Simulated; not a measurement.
# Cubic perovskite-type KMgH3, displaced supercell (135 atoms) under strain, part 3 of 3

Aim: relax cubic perovskite-type KMgH3, displaced supercell (135 atoms), then change its volume and shape to read moduli from the stress.

Kohn-Sham DFT, RPBE, PAW (set soft_2), plane waves.

The cell: 27 K, 27 Mg and 81 H. Only the Γ point is sampled.

So far. Step 11 (Compressed by 1 % along x): The relaxation converged after 2 steps, 0 eV below its start, with a largest force component of 0.011 eV/Å. Step 11 (Compressed by 1 % along x): Compressed by 1 % along x: the energy stands 0.0372 eV above that of the reference, at a pressure of 0.345 GPa.

## (12) Sheared by 2 % in xy

A shear of the relaxed cell gives the modulus that volume changes can't reach.

File input.yaml:

```yaml
crystal:
  lattice:
    - [12.27586, 0.12267, -0.00014]
    - [0.12266, 12.27499, 3.0e-05]
    - [-0.00014, 3.0e-05, 12.28168]
  atoms:
    [... the 135 atom lines of step 5 ...]
kpoints:
  mp_grid: { grid: [1, 1, 1] }
hamiltonian:
  xc: rpbe
scf:
  occupations: { method: fixed }
output:
  forces: true
  eigenvalues: true
  stress: true
relax:
  f_tol: 0.05
  max_steps: 70
```

The run is started by

```console
$ dft run input.yaml --threads 4 --pin off --max-ram 8192MiB --backend cpu --events-out ev --progress --plain --runs-dir out
```

Numbers of over 12 decimals in the logs are rounded to 6 here.

The program printed:

```text
[...]
Crystal: 135 atoms, lattice volume = 1850.493 Å³
Basis set: ecut = 420 eV, 36111 PW (Γ), exchange–correlation on 180×180×180 points (8 copies of the dense FFT grid, shifted against one another)
Bands: 432, of which v1, the nominal top of the filled ones, is band 297 counted from 1 (296 counted from 0)
Symmetry: 1 space group operations
[...]
k-points: 1
[...]
SCF iter   1: F=—  HF=-94979.294372 eV  |F-HF|=—  |Δ(HF+E_count)|=         —  Δρ=4.35e-3  dr2=2.72e-1  ethr=1.77e-3  ⟨swp⟩=5.0  Hψ=1557  notcnv=0  defer=127
[...]
SCF iter   6: F=-94979.225181 eV  HF=-94979.225181 eV  |F-HF|=8.75e-8  |Δ(HF+E_count)|=   4.70e-6  Δρ=1.87e-6  dr2=9.21e-8  ethr=2.82e-10  ⟨swp⟩=2.0  Hψ=1261  notcnv=0
SCF 1 converged in 6 iterations: F = -94979.225181 eV  dr2 = 9.21e-8
[...]
relax step   1: F+E_penalty+E_count = -94979.22518135 eV  Δ(F+E_penalty+E_count) = +0.000e0 eV  max|allowed force component| = 1.096e-2 eV/Å  Δτ_max = 0.0000 Å  (6 SCF iters, dr2 threshold 6.25e-5 eV, accepted)
[...]
SCF iter   4: F=-94979.225181 eV  HF=-94979.225181 eV  |F-HF|=1.42e-8  |Δ(HF+E_count)|=   7.06e-8  Δρ=8.93e-7  dr2=1.97e-8  ethr=1.68e-11  ⟨swp⟩=4.0  Hψ=1360  notcnv=0
SCF 2 converged in 4 iterations: F = -94979.225181 eV  dr2 = 1.97e-8
relax step   2: F+E_penalty+E_count = -94979.22518140 eV  Δ(F+E_penalty+E_count) = -5.054e-8 eV  max|allowed force component| = 1.096e-2 eV/Å  Δτ_max = 0.0000 Å  (4 SCF iters, accepted)
SCF converged after 4 iterations
Free energy (F): -94979.225181 eV
[...]
Internal energy: -94979.225181 eV  (E = F + TS)
E sigma→0 (E₀):  -94979.225181 eV
Fermi energy:    2.656021 eV
[...]
--- Forces (eV/Å), atoms counted from 1 ---
  atom   1  K      0.00134198     0.00004536     0.00018165
  atom   2  Mg    -0.00169499    -0.00732844    -0.00307162
  atom   3  H     -0.00249039     0.00278743    -0.00285272
  atom   4  H     -0.00190234     0.00168171    -0.00505297
  atom   5  H      0.00206642    -0.00548536    -0.00337155
  atom   6  K      0.00098744    -0.00167122     0.00446372
  atom   7  Mg    -0.00445839    -0.00525246     0.00193535
  atom   8  H      0.00376442     0.00372187     0.00288415
  atom   9  H      0.00677963    -0.00005749    -0.00416560
  atom  10  H      0.00370671     0.00645396     0.00016475
  atom  11  K     -0.00441909    -0.00231724    -0.00241104
  atom  12  Mg     0.00957117    -0.00404645     0.00121545
  atom  13  H      0.00116973    -0.00128247    -0.00001850
  atom  14  H      0.00206515     0.00232672    -0.00068316
[...]
atom 134  H     -0.00417474     0.00130761    -0.00561802
  atom 135  H      0.00018833     0.00120818    -0.00214214
  max |Σ_I F_I| component: 5.35e-5 eV/Å
--- Stress (GPa, compression-positive) ---
        0.037027      -0.710476       0.000801
       -0.710476       0.039869      -0.000188
        0.000801      -0.000188       0.012070
  P = ⅓ Tr σ = 0.0297 GPa (0.297 kbar)
--- Band table (eV) ---
[...]
--- Relaxed structure (2 steps of the walk, 2 accepted, 0 SCFs on fresh bases) ---
  F+E_penalty+E_count = -94979.22518140 eV   max|allowed force component| = 1.096e-2 eV/Å
  atoms:
    - { symbol: K, position: [3.0e-5, 0.00036, 2.0e-5] }
    - { symbol: Mg, position: [0.16682, 0.16707, 0.166690] }
    - { symbol: H, position: [0.166940, 0.16684, 0.99998] }
    - { symbol: H, position: [0.00014, 0.16696, 0.16683] }
[...]
- { symbol: H, position: [0.8336, 0.666970, 0.83348] }
```

Elapsed: 15 s, on 4 threads of AMD EPYC 9R45, shared host; peak memory 2.5 GiB; 57 s of CPU time.

The relaxation converged after 2 steps, 0 eV below its start, with a largest force component of 0.011 eV/Å.

Sheared by 2 % in xy: the energy stands 0.0831 eV above that of the reference, at a pressure of 0.0297 GPa.

## (13) Pressure against volume

Atoms are relaxed at each volume, in the scaled cell.

```
volume change (%)  volume (Å³/atom)  energy change (meV/atom)  pressure (GPa)  largest move on relaxing (Å)  bonds  gap (eV)
              -10            12.338                     15.86            3.99                          0.00    486                4.09
               -6            12.886                      5.41            2.18                          0.00    486                3.94
               -3            13.297                      1.32            1.02                          0.00    486                3.84
               +0            13.709                      0.00            0.02                             -    486                3.74
               +3            14.120                      1.06           -0.85                          0.00    486                3.64
               +6            14.531                      4.26           -1.61                          0.00    486                3.55
```

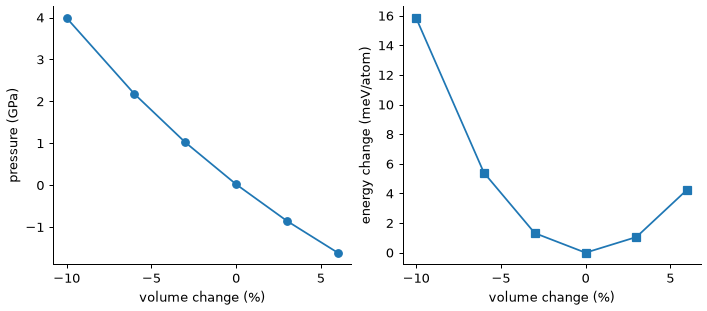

Pressure and energy against volume.

## (14) Uniaxial strain and shear

Stress (GPa, compression positive) less that of the relaxed cell, atoms relaxed:

```
                   strain      xx      yy      zz      xy  energy change (meV/atom)
 stretched by 1 % along x  -0.558  -0.173  -0.173   0.000                      0.22
compressed by 1 % along x   0.606   0.181   0.181   0.000                      0.28
     sheared by 2 % in xy   0.009   0.009   0.003  -0.711                      0.62
```

## (15) Outcome

The bulk modulus, from the slope of pressure against ln V over the three points nearest the relaxed volume, is 31.3 GPa; a quadratic over all points gives a pressure derivative of about 3.8. The gap goes from 4.09 eV at the smallest volume to 3.55 eV at the largest, -3.3 eV per unit of ln V by a straight line, on the run's k-points. In the Cartesian axes of the cell, finite differences give C11 = 58.2, C12 = 17.7, C13 = 17.7 and C66 = 35.5 GPa (the shear of 2 % is the engineering strain, εxy = 0.01). The mean of C11, C12 and C13, which equals the bulk modulus in a cubic or isotropic solid, is 31.2 GPa: it agrees with the bulk modulus within 10 %.

Caveats: Strains are finite and relaxations stop at the force tolerance of the input, which can leave moduli too stiff; they are those of a static cell at zero temperature. Volumes are changed with the cell's shape held, so in an anisotropic solid the modulus lies over the one under free hydrostatic load. The program notes that the SCF threshold of the relaxations is loose for the stress.

The DFT runs together took 2.6 min of wall time.

[Logs are printed without paths, hosts, clocks, repeated set-up lines and the standing remarks that a program may print on its own settings, such as how far it seeks lower states.]

[Hosts, paths, dates, database ids (printed as entryN), source tags and the programs' standing remarks are cut or masked in the printed files.]
